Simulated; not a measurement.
# As on the O site in La₂O₃: how the atoms around it move

As on the O site in La₂O₃, a crystal with space group P3̄m1: neutral, in a supercell of 90 atoms whose total spin moment was set to 1 μB. The atoms were relaxed with PBEsol.

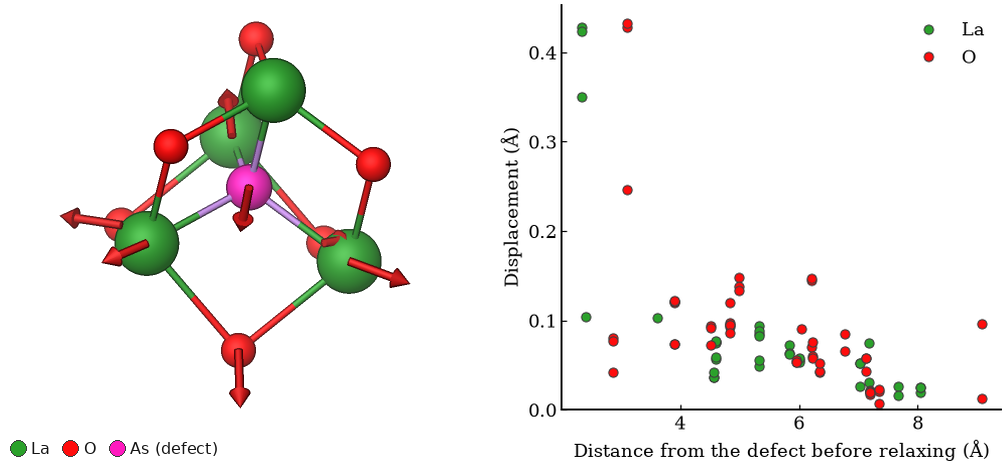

Left: the surroundings of the defect before relaxing, with arrows 3 times as long as the displacements. Right: how far each other atom moves.

The nearest neighbours of the As atom are four La. Their distance from it grows from 2.37 to 2.73 Å on average. As itself leaves the site's centre by 0.38 Å. The largest displacement of another atom is 0.43 Å; beyond 5.9 Å, half the shortest distance between a defect and its periodic image, no atom moves by more than 0.15 Å.

The run (relaxation of atoms, PBEsol, spin-polarised, La36AsO53, 90 atoms, k-mesh 1×1×1, cutoff 420 eV) took 21 min on 4 threads of Arm Neoverse V1, shared host.
